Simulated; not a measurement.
# LaBe: one candidate of a structure search, part 2 of 2

Where does this trial cell of LaBe go when cell and atoms are let free?

DFT PBE, scalar-relativistic, plane waves, PAW. The steps go on from the part before.

## (4) Relaxation on the finer mesh

The end of the coarse run is made exact in the group found at a tolerance of 0.06 Å and reduced to its primitive cell.

Input file input.yaml:

```yaml
crystal:
  lattice:
    - [1.8426856734, 1.0638750696, 8.12275531]
    - [-1.8426856734, 1.0638750696, 8.12275531]
    - [0.0, -2.1277501391, 8.12275531]
  atoms:
    - { symbol: La, position: [0.2743612886, 0.2743612886, 0.2743612886] }
    - { symbol: La, position: [0.7256387114, 0.7256387114, 0.7256387114] }
    - { symbol: Be, position: [0.1510943737, 0.1510943737, 0.1510943737] }
    - { symbol: Be, position: [0.8489056263, 0.8489056263, 0.8489056263] }
basis:
  ecutwfc: 420
kpoints:
  mp_grid: { grid: [12, 12, 12] }
hamiltonian:
  xc: pbe
scf:
  occupations: { method: gaussian, width: 0.1 }
output:
  forces: true
  stress: true
  eigenvalues: true
relax:
  adjacent_minimum: "off"
  f_tol: 0.01
  max_steps: 80
  cell: { stress_tol: 0.05 }
```

Run with:

```bash
$ dft run input.yaml --threads 1 --pin off --max-ram 2560MiB --backend cpu --events-out ev --progress --plain --runs-dir out
```

Standard output:

```text
Warning: RAYON_NUM_THREADS=1 ignored (pool sized by the plan → 1); use --threads N
basis.fft_grid_basis auto: the FFT boxes are laid along the combinations [[1, 0, -1], [0, 1, -1], [0, 0, 1]] of the cell's own vectors, 3.685, 3.685 and 8.397 Å long. The dense box has 25×25×60 points. Along the cell's own vectors, as sized, it would have 60×60×60, 5.76 times as many. Of the 12 symmetry operations that the crystal satisfies within crystal.symmetry.tolerance (time reversal apart; of a slab, those that keep its plane) the dense box along the cell's own vectors carries 12, and the one as laid loses 8 of those. basis.fft_grid_basis: typed keeps the cell's own vectors: state it where this run's energies or levels are differenced outside the engine with another run's, or held beside a run that keeps those vectors.
Engine: dft, aarch64-unknown-linux-gnu
Pseudopotentials: kind: paw
Pseudopotential: La, paw, valence charge 11, recommended cutoff 420 eV (normal), La.paw
Pseudopotential: Be, paw, valence charge 2, recommended cutoff 420 eV (normal), Be.paw
Functional definition: PBE
  parameter kappa = 0.804
  parameter beta = 0.06672455060314922
  exchange = pbe_x(kappa = kappa, mu = beta*pi^2/3)
  correlation = pbe_c(beta = beta)
Crystal: 4 atoms, lattice volume = 95.542 Å³
Basis set: ecut = 420 eV, 1881 PW (Γ), FFT grids on a1−a3, a2−a3, a3, exchange–correlation on 50×50×120 points (8 copies of the dense FFT grid, shifted against one another)
Bands: 17, of which v1, the nominal top of the filled ones, is band 13 counted from 1 (12 counted from 0)
Symmetry: 12 space group operations
Space group: R-3m (ITA 166), of the structure as read, at distance tolerance 4.6e-5 Å
k-points: 189 of 1728
Non-local potential: La, projectors of the file, l = 0: 3, l = 1: 2, l = 2: 2, l = 3: 3
Non-local potential: Be, projectors of the file, l = 0: 2, l = 1: 2, l = 2: 1
PAW form: soft (Blöchl's): semilocal exchange-correlation on the pseudo side does not see the compensation charge
PAW one-centre angular grid: La, 590 points (default); XC on 64 Gauss nodes
PAW one-centre angular grid: Be, 110 points (default); XC on 64 Gauss nodes
Initial density: superposition of atomic densities (neutral atoms: chi_scale 0, normalization atom), corrected by the library's trained network
Initial wavefunctions: pseudopotential atomic-orbital guess
Functional: x = pbe(κ = 0.804, μ = 0.2195149727645171), c = pbe(β = 0.06672455060314922)
SCF iter   1: F=—  HF=-12683.731860 eV  |F-HF|=—  |Δ(HF+E_count)|=         —  Δρ=4.68e-3  dr2=1.05e-1  ethr=1.77e-3  ⟨swp⟩=9.7  Hψ=25340  notcnv=0
preconditioner: auto → Kerker (q_TF=auto, 2.196 Å⁻¹)  [metal: Δε(μ)=0.005 eV  Ē_g=10.519 eV  σ=0.100 eV  W_gap=0.03  n_scr=16 (ndim 8)  ℏωp=17.8 eV  f_vac=0.000  D(μ)=3.54/eV (n_scr^D=30)]
SCF iter   2: F=—  HF=-12683.726528 eV  |F-HF|=—  |Δ(HF+E_count)|=   5.33e-3  Δρ=2.76e-3  dr2=2.42e-2  ethr=4.04e-4  ⟨swp⟩=2.2  Hψ=5477  notcnv=0  defer=2
SCF iter   3: F=—  HF=-12683.725171 eV  |F-HF|=—  |Δ(HF+E_count)|=   1.36e-3  Δρ=8.02e-4  dr2=1.11e-3  ethr=9.31e-5  ⟨swp⟩=1.8  Hψ=3944  notcnv=0  defer=2
SCF iter   4: F=—  HF=-12683.725084 eV  |F-HF|=—  |Δ(HF+E_count)|=   8.69e-5  Δρ=1.68e-4  dr2=1.16e-4  ethr=4.28e-6  ⟨swp⟩=2.2  Hψ=4427  notcnv=0  defer=2
SCF iter   5: F=—  HF=-12683.725084 eV  |F-HF|=—  |Δ(HF+E_count)|=   1.01e-7  Δρ=6.09e-5  dr2=1.03e-5  ethr=4.45e-7  ⟨swp⟩=2.1  Hψ=4211  notcnv=0  defer=2
SCF iter   6: F=—  HF=-12683.725054 eV  |F-HF|=—  |Δ(HF+E_count)|=   2.97e-5  Δρ=1.10e-5  dr2=1.88e-7  ethr=3.96e-8  ⟨swp⟩=2.0  Hψ=4394  notcnv=0  defer=2
SCF iter   7: F=-12683.725054 eV  HF=-12683.725054 eV  |F-HF|=4.62e-9  |Δ(HF+E_count)|=   7.12e-8  Δρ=2.74e-6  dr2=1.53e-8  ethr=3.85e-10  ⟨swp⟩=7.4  Hψ=15372  notcnv=0
SCF 1 converged in 7 iterations: F = -12683.725054 eV  dr2 = 1.53e-8
relax step   1: F+E_penalty+E_count = -12683.72505428 eV  Δ(F+E_penalty+E_count) = +0.000e0 eV  max|allowed force component| = 1.028e-1 eV/Å  Δτ_max = 0.0000 Å  P = +0.313 GPa  Ω = 95.542 Å³  (7 SCF iters, dr2 threshold 1.00e-7 eV, accepted)
Crystal: 4 atoms, lattice volume = 96.403 Å³
Initial density: handed on by an earlier stage of this run
Initial wavefunctions: those handed on with the density
iter 1 solved again at ethr=7.26e-4 eV; its pass at ethr=3.10e-3 eV (dr2=1.89e-1 eV) is discarded
SCF iter   1: F=—  HF=-12683.750908 eV  |F-HF|=—  |Δ(HF+E_count)|=         —  Δρ=4.72e-3  dr2=1.93e-1  ethr=7.26e-4  ⟨swp⟩=1.0  Hψ=27085  notcnv=0
preconditioner: auto → Kerker (q_TF=auto, 2.193 Å⁻¹)  [metal: Δε(μ)=0.005 eV  Ē_g=10.482 eV  σ=0.100 eV  W_gap=0.03  n_scr=16 (ndim 8)  ℏωp=17.7 eV  f_vac=0.000  D(μ)=4.28/eV (n_scr^D=36)]
SCF iter   2: F=—  HF=-12683.735569 eV  |F-HF|=—  |Δ(HF+E_count)|=   1.53e-2  Δρ=2.19e-3  dr2=2.91e-2  ethr=7.26e-4  ⟨swp⟩=1.3  Hψ=3271  notcnv=0
SCF iter   3: F=—  HF=-12683.731900 eV  |F-HF|=—  |Δ(HF+E_count)|=   3.67e-3  Δρ=5.15e-4  dr2=8.80e-4  ethr=1.12e-4  ⟨swp⟩=1.8  Hψ=3469  notcnv=0
SCF iter   4: F=—  HF=-12683.731769 eV  |F-HF|=—  |Δ(HF+E_count)|=   1.32e-4  Δρ=1.15e-4  dr2=2.33e-5  ethr=3.38e-6  ⟨swp⟩=2.1  Hψ=3937  notcnv=0
SCF iter   5: F=—  HF=-12683.731709 eV  |F-HF|=—  |Δ(HF+E_count)|=   6.01e-5  Δρ=2.73e-5  dr2=1.83e-6  ethr=8.96e-8  ⟨swp⟩=2.4  Hψ=5282  notcnv=0
SCF iter   6: F=-12683.731709 eV  HF=-12683.731709 eV  |F-HF|=3.28e-8  |Δ(HF+E_count)|=   9.71e-8  Δρ=5.73e-6  dr2=8.39e-8  ethr=1.54e-9  ⟨swp⟩=8.2  Hψ=19382  notcnv=0
SCF 2 converged in 6 iterations: F = -12683.731709 eV  dr2 = 8.39e-8
relax step   2: F+E_penalty+E_count = -12683.73170857 eV  Δ(F+E_penalty+E_count) = -6.654e-3 eV  max|allowed force component| = 8.401e-2 eV/Å  Δτ_max = 0.0395 Å  P = +0.198 GPa  Ω = 96.403 Å³  energy of the carried Pulay correction = -5.018e-5 eV  (6 SCF iters, dr2 threshold 4.00e-7 eV, accepted)
Crystal: 4 atoms, lattice volume = 96.786 Å³
Basis set: ecut = 420 eV, 1905 PW (Γ), FFT grids on a1−a3, a2−a3, a3, exchange–correlation on 50×50×120 points (8 copies of the dense FFT grid, shifted against one another)
iter 1 solved again at ethr=1.14e-4 eV; its pass at ethr=3.10e-3 eV (dr2=2.95e-2 eV) is discarded
SCF iter   1: F=—  HF=-12683.735673 eV  |F-HF|=—  |Δ(HF+E_count)|=         —  Δρ=1.66e-3  dr2=2.88e-2  ethr=1.14e-4  ⟨swp⟩=1.0  Hψ=24105  notcnv=0
preconditioner: auto → Kerker (q_TF=auto, 2.192 Å⁻¹)  [metal: Δε(μ)=0.006 eV  Ē_g=10.497 eV  σ=0.100 eV  W_gap=0.03  n_scr=16 (ndim 8)  ℏωp=17.7 eV  f_vac=0.000  D(μ)=3.43/eV (n_scr^D=30)]
SCF iter   2: F=—  HF=-12683.733531 eV  |F-HF|=—  |Δ(HF+E_count)|=   2.14e-3  Δρ=6.28e-4  dr2=3.76e-3  ethr=1.11e-4  ⟨swp⟩=1.0  Hψ=3213  notcnv=0
SCF iter   3: F=—  HF=-12683.733204 eV  |F-HF|=—  |Δ(HF+E_count)|=   3.26e-4  Δρ=1.05e-4  dr2=3.26e-5  ethr=1.45e-5  ⟨swp⟩=1.4  Hψ=3326  notcnv=0
SCF iter   4: F=—  HF=-12683.733145 eV  |F-HF|=—  |Δ(HF+E_count)|=   5.93e-5  Δρ=2.83e-5  dr2=1.19e-6  ethr=1.25e-7  ⟨swp⟩=2.7  Hψ=5407  notcnv=0
SCF iter   5: F=-12683.733145 eV  HF=-12683.733145 eV  |F-HF|=7.15e-8  |Δ(HF+E_count)|=   1.86e-7  Δρ=5.02e-6  dr2=1.03e-7  ethr=1.54e-9  ⟨swp⟩=8.1  Hψ=19686  notcnv=0
SCF 3 converged in 5 iterations: F = -12683.733145 eV  dr2 = 1.03e-7
relax step   3: F+E_penalty+E_count = -12683.73314488 eV  Δ(F+E_penalty+E_count) = -1.436e-3 eV  max|allowed force component| = 8.730e-3 eV/Å  Δτ_max = 0.0130 Å  P = -0.106 GPa  Ω = 96.786 Å³  energy of the carried Pulay correction = -7.234e-5 eV  (5 SCF iters, dr2 threshold 4.00e-7 eV, accepted)
Crystal: 4 atoms, lattice volume = 96.570 Å³
iter 1 solved again at ethr=1.48e-7 eV; its pass at ethr=3.10e-3 eV (dr2=3.84e-5 eV) is discarded
SCF iter   1: F=—  HF=-12683.733322 eV  |F-HF|=—  |Δ(HF+E_count)|=         —  Δρ=1.30e-4  dr2=4.15e-5  ethr=1.48e-7  ⟨swp⟩=2.3  Hψ=26526  notcnv=0
preconditioner: auto → Kerker (q_TF=auto, 2.192 Å⁻¹)  [metal: Δε(μ)=0.011 eV  Ē_g=10.491 eV  σ=0.100 eV  W_gap=0.06  n_scr=16 (ndim 8)  ℏωp=17.7 eV  f_vac=0.000  D(μ)=3.51/eV (n_scr^D=30)]
SCF iter   2: F=—  HF=-12683.733256 eV  |F-HF|=—  |Δ(HF+E_count)|=   6.61e-5  Δρ=7.08e-5  dr2=1.41e-5  ethr=1.48e-7  ⟨swp⟩=1.2  Hψ=3344  notcnv=0
SCF iter   3: F=—  HF=-12683.733253 eV  |F-HF|=—  |Δ(HF+E_count)|=   3.31e-6  Δρ=1.33e-5  dr2=3.42e-7  ethr=5.41e-8  ⟨swp⟩=2.5  Hψ=4685  notcnv=0
SCF iter   4: F=—  HF=-12683.733253 eV  |F-HF|=—  |Δ(HF+E_count)|=   4.48e-8  Δρ=4.64e-6  dr2=9.59e-8  ethr=1.23e-10  ⟨swp⟩=7.3  Hψ=18790  notcnv=0
SCF iter   5: F=-12683.733253 eV  HF=-12683.733253 eV  |F-HF|=3.47e-10  |Δ(HF+E_count)|=   9.13e-9  Δρ=1.31e-6  dr2=2.68e-9  ethr=1.23e-10  ⟨swp⟩=4.1  Hψ=11561  notcnv=0
SCF 4 converged in 5 iterations: F = -12683.733253 eV  dr2 = 2.68e-9
relax step   4: F+E_penalty+E_count = -12683.73325262 eV  Δ(F+E_penalty+E_count) = -1.077e-4 eV  max|allowed force component| = 4.493e-4 eV/Å  Δτ_max = 0.0013 Å  P = -0.019 GPa  Ω = 96.570 Å³  energy of the carried Pulay correction = -5.986e-5 eV  (5 SCF iters, dr2 threshold 3.20e-8 eV, accepted)
Initial wavefunctions: pseudopotential atomic-orbital guess (no wavefunctions were taken with the density)
iter 1 solved again at ethr=6.75e-8 eV; its pass at ethr=3.10e-3 eV (dr2=1.75e-5 eV) is discarded
SCF iter   1: F=—  HF=-12683.733380 eV  |F-HF|=—  |Δ(HF+E_count)|=         —  Δρ=7.21e-6  dr2=9.75e-9  ethr=6.75e-8  ⟨swp⟩=4.6  Hψ=36831  notcnv=0
preconditioner: auto → Kerker (q_TF=auto, 2.192 Å⁻¹)  [metal: Δε(μ)=0.010 eV  Ē_g=10.492 eV  σ=0.100 eV  W_gap=0.06  n_scr=16 (ndim 8)  ℏωp=17.7 eV  f_vac=0.000  D(μ)=3.51/eV (n_scr^D=30)]
SCF iter   2: F=—  HF=-12683.733322 eV  |F-HF|=—  |Δ(HF+E_count)|=   5.79e-5  Δρ=3.82e-6  dr2=3.12e-9  ethr=3.75e-11  ⟨swp⟩=2.7  Hψ=6119  notcnv=0
SCF iter   3: F=—  HF=-12683.733322 eV  |F-HF|=—  |Δ(HF+E_count)|=   1.35e-8  Δρ=7.58e-7  dr2=3.76e-10  ethr=1.20e-11  ⟨swp⟩=2.2  Hψ=4701  notcnv=0
SCF iter   4: F=—  HF=-12683.733322 eV  |F-HF|=—  |Δ(HF+E_count)|=  3.35e-10  Δρ=1.74e-7  dr2=5.42e-11  ethr=1.45e-12  ⟨swp⟩=2.1  Hψ=4956  notcnv=0
SCF iter   5: F=-12683.733322 eV  HF=-12683.733322 eV  |F-HF|=1.09e-11  |Δ(HF+E_count)|=  5.46e-12  Δρ=3.85e-8  dr2=2.29e-12  ethr=1.00e-12  ⟨swp⟩=4.4  Hψ=11834  notcnv=0
SCF 5 converged in 5 iterations: F = -12683.733322 eV  dr2 = 2.29e-12
relax step   5: F+E_penalty+E_count = -12683.73332170 eV  Δ(F+E_penalty+E_count) = -6.908e-5 eV  max|allowed force component| = 4.557e-4 eV/Å  Δτ_max = 0.0000 Å  P = -0.019 GPa  Ω = 96.570 Å³  stress off target by 2.58e-2 GPa  SCF on the basis re-selected at this cell (its energy is not comparable with the rows above)  (5 SCF iters)
basis re-selected at this cell: Δ(F+E_penalty+E_count) = -6.908e-5 eV, ΔP = +0.001 GPa vs the last step (what re-selecting the basis moved, of the pressure what is left beyond the Pulay correction that the steps carried, after the strain that the cell walked since its last selection, with what the two solves' SCF thresholds leave and, on support functions, any second-order correction that the steps lacked; it is no measure of the basis error at this ecutwfc). This SCF's stress stands 2.58e-2 GPa from its target on what of the cell is left free (relax.cell.stress_tol is 5.00e-2 GPa) and its largest allowed force component is 4.56e-4 eV/Å (relax.f_tol is 1.00e-2 eV/Å): within both
SCF converged after 5 iterations
Free energy (F): -12683.733322 eV
Harris-Foulkes:  -12683.733322 eV  (|F-HF|=1.09e-11)
Internal energy: -12683.715763 eV  (E = F + TS)
E sigma→0 (E₀):  -12683.724543 eV
Entropy (-TS):   -0.017558 eV (-4.390 meV/atom)
Fermi energy:    9.373149 eV
--- Per-component energies (eV) ---
  E_band       = -98.497890
  E_kinetic    = 420.840193
  E_local      = -831.855895  (includes V_loc(G=0)·N_el)
  E_nonlocal   = 200.012956
  E_hartree    = 286.950339
  E_xc         = -315.193386
  E_vxc        = -332.870830  (∫ρ·V_xc dr)
  E_paw        = -10950.951593  (= ΣΔE_a)
  E_vpaw       = -128.524985  (= ΣTr[D̂ρ^β])
  E_aug_tail   = -0.000001  (compensation charges beyond the density's cutoff)
  E_ewald      = -1493.518375
  E_smearing   = -0.017558  (= −TS)
  E_closure    = 0.000000  (closes the sum)
  Σ components = -12683.733322   (vs F -12683.733322, Δ=0.00e0)
--- Forces (eV/Å), atoms counted from 1 ---
  atom   1  La     0.00000000     0.00000000     0.00003209
  atom   2  La     0.00000000    -0.00000000    -0.00003209
  atom   3  Be     0.00000000     0.00000000     0.00045571
  atom   4  Be     0.00000000    -0.00000000    -0.00045571
  max |Σ_I F_I| component: 1.08e-19 eV/Å
--- Stress (GPa, compression-positive) ---
       -0.025843       0.000000      -0.000000
        0.000000      -0.025843       0.000000
        0.000000       0.000000      -0.004171
  P = ⅓ Tr σ = -0.0186 GPa (-0.186 kbar)
--- Band table (eV; the first three rows and the last of 189) ---
  k-point 0: bands = ["-23.2706", "-23.1373", "-7.4604", "-6.5857", "-6.3431", "-6.3431", "-6.2297", "-6.2297", "3.6040", "7.1808", "7.5668", "8.9122", "10.5207", "10.7850", "10.7850", "10.8522", "10.8522"]
  k-point 1: bands = ["-23.2579", "-23.1284", "-7.4369", "-6.6133", "-6.4080", "-6.3680", "-6.3219", "-6.2459", "3.6993", "7.3273", "7.7507", "8.8959", "10.3070", "10.3992", "10.5025", "10.7718", "10.9333"]
  k-point 2: bands = ["-23.2226", "-23.1043", "-7.3742", "-6.7774", "-6.5690", "-6.4809", "-6.4338", "-6.2914", "3.9692", "7.6181", "8.1735", "8.9298", "9.7968", "10.0094", "10.1182", "10.6978", "10.7434"]
  k-point 188: bands = ["-23.2704", "-23.1376", "-7.4383", "-6.6161", "-6.3423", "-6.3423", "-6.2306", "-6.2306", "3.8609", "6.2711", "7.7082", "9.7838", "10.5863", "10.6775", "10.7749", "10.7749", "10.8842"]
--- Relaxed structure (4 steps of the walk, 4 accepted, 1 SCFs on fresh bases) ---
  F+E_penalty+E_count = -12683.73332170 eV   max|allowed force component| = 4.557e-4 eV/Å   (the final SCF, on the basis selected at the relaxed cell)
  cell:  # Å, volume = 96.5703 Å³
    - [1.8370128911001398, 1.0605998871984286, 8.2609243510359]
    - [-1.8370128911001398, 1.0605998871984286, 8.2609243510359]
    - [-3.0620157602647848e-33, -2.1211997743460067, 8.260924351042428]
  atoms:
    - { symbol: La, position: [0.27327965228761036, 0.27327965228761036, 0.27327965228761025] }
    - { symbol: La, position: [0.7267203477123897, 0.7267203477123897, 0.7267203477123896] }
    - { symbol: Be, position: [0.15046370509271328, 0.15046370509271328, 0.1504637050927133] }
    - { symbol: Be, position: [0.8495362949072867, 0.8495362949072867, 0.8495362949072867] }
```

Run time: 1.7 min. Hardware: 1 thread of Arm Neoverse V2, shared host; peak memory 0.56 GiB.

Relaxation path:

| step | energy from step 1 (eV/cell) | largest force component (eV/Å) | pressure (GPa) | volume (Å³) |
| --- | --- | --- | --- | --- |
| 1 | 0.0000 | 0.1028 | 0.31 | 95.54 |
| 2 | -0.0067 | 0.0840 | 0.20 | 96.40 |
| 3 | -0.0081 | 0.0087 | -0.11 | 96.79 |
| 4 | -0.0082 | 0.0004 | -0.02 | 96.57 |
| 5 | -0.0083 | 0.0005 | -0.02 | 96.57 |

Step 1 is the start. Step 5 repeats the geometry before it on a plane-wave basis chosen anew for that cell, so its energy need not be comparable with the rows above.

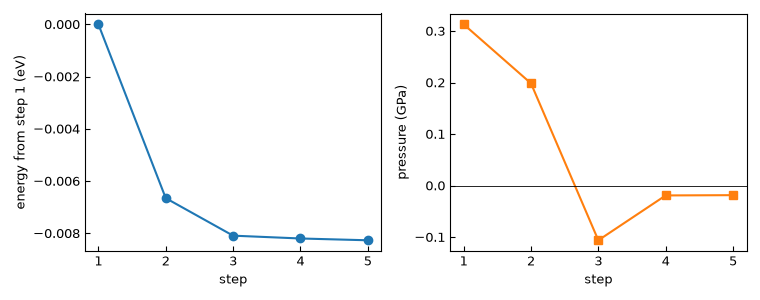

Energy and pressure along the relaxation.

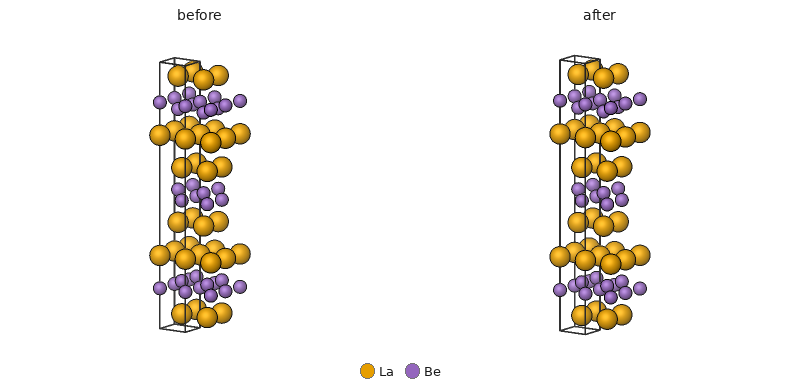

Before and after, at one scale.

Lengths and angles in the start's conventional setting:

|  | before | after | change |
| --- | --- | --- | --- |
| a (Å) | 3.685 | 3.674 | -0.3 % |
| b (Å) | 3.685 | 3.674 | -0.3 % |
| c (Å) | 24.368 | 24.783 | +1.7 % |
| volume (Å³/atom) | 23.89 | 24.14 | +1.1 % |
| shortest distance (Å) | 2.259 | 2.268 | +0.4 % |
| space group (0.01 Å) | R-3m | R-3m | same |

Forces and stress were held to the start's 12 operations: a distortion of lower symmetry was not tested.

## (5) Changing settings: mp_grid.grid [18, 18, 18], mp_grid.shift [0.5, 0.5, 0.5]

Edit input.yaml of step 4 so:

```diff
@@ -13,3 +13,3 @@
 kpoints:
-  mp_grid: { grid: [12, 12, 12] }
+  mp_grid: { grid: [18, 18, 18], shift: [0.5, 0.5, 0.5] }
 hamiltonian:
@@ -20,4 +20,4 @@
   forces: true
+  eigenvalues: true
   stress: true
-  eigenvalues: true
 relax:
```

Run with:

```bash
$ dft run input.yaml --threads 1 --pin off --max-ram 2560MiB --backend cpu --events-out ev --progress --plain --runs-dir out
```

Standard output (excerpt; [...] marks lines left out):

```text
Warning: RAYON_NUM_THREADS=1 ignored (pool sized by the plan → 1); use --threads N
[...]
Pseudopotentials: kind: paw
Pseudopotential: La, paw, valence charge 11, recommended cutoff 420 eV (normal), La.paw
Pseudopotential: Be, paw, valence charge 2, recommended cutoff 420 eV (normal), Be.paw
Functional definition: PBE
[...]
Crystal: 4 atoms, lattice volume = 95.542 Å³
Basis set: ecut = 420 eV, 1881 PW (Γ), FFT grids on a1−a3, a2−a3, a3, exchange–correlation on 50×50×120 points (8 copies of the dense FFT grid, shifted against one another)
Bands: 17, of which v1, the nominal top of the filled ones, is band 13 counted from 1 (12 counted from 0)
Symmetry: 12 space group operations
Space group: R-3m (ITA 166), of the structure as read, at distance tolerance 4.6e-5 Å
k-points: 570 of 5832
[...]
--- Band table (eV; the first three rows and the last of 570) ---
  k-point 0: bands = ["-23.2881", "-23.1596", "-7.4681", "-6.6135", "-6.3736", "-6.3736", "-6.2634", "-6.2634", "3.6159", "7.1608", "7.5624", "8.9477", "10.4759", "10.7445", "10.7445", "10.8342", "10.8342"]
[...]
--- Relaxed structure (5 steps of the walk, 5 accepted, 1 SCFs on fresh bases) ---
  F+E_penalty+E_count = -12683.73132189 eV   max|allowed force component| = 9.867e-4 eV/Å   (the final SCF, on the basis selected at the relaxed cell)
  cell:  # Å, volume = 96.6790 Å³
    - [1.8407582604123118, 1.0627622771789755, 8.23659819215154]
    - [-1.8407582604123118, 1.0627622771789755, 8.23659819215154]
    - [-4.1524083891920635e-33, -2.1255245543072507, 8.236598192158082]
  atoms:
    - { symbol: La, position: [0.2728640496063307, 0.2728640496063307, 0.27286404960633065] }
    - { symbol: La, position: [0.7271359503936694, 0.7271359503936694, 0.7271359503936692] }
    - { symbol: Be, position: [0.15077213305634474, 0.15077213305634474, 0.15077213305634474] }
    - { symbol: Be, position: [0.8492278669436554, 0.8492278669436554, 0.8492278669436553] }
```

It took 6.2 min on 1 thread of Arm Neoverse V2, shared host; peak memory 1 GiB.

```tsv
run	ending	energy change	pressure (GPa)	gap (eV)	force (eV/Å)	cycles	time
step 4	converged	0	0.0	0.00	0.00	-	1.7 min
variant	converged	+0.5 meV/atom	0.0	0.00	0.00	-	6.2 min
```

Changing the k-point mesh moves the energy by +0.5 meV/atom, and the final volume goes from 96.57 to 96.68 Å³. Sampling errors of the energy have no fixed sign. Cost: 6.2 min against 1.7 min.

## (6) Summary of results

What follows sums up all 2 parts. Changes of volume or cell count from the first structure of part 1.

```
                              quantity                                                                        value
symmetry at the end (tolerance 0.05 Å)                                                   space group R-3m (No. 166)
                     conventional cell  a = 3.674 Å, b = 3.674 Å, c = 24.783 Å, α = 90.00°, β = 90.00°, γ = 120.00°
                                volume                                                                24.14 Å³/atom
              energy over the elements                                                                +0.50 eV/atom
                       gap on the mesh                                                                 none (metal)
```

In words: The space group R-3m (No. 166) is kept, and the volume per atom grows by 30.6 % from the first guess. The formation energy is positive, so the separate elements lie lower. No finished test with a distortion of lower symmetry is shown, so the end may be a saddle point. Spin-orbit coupling is left out for La.
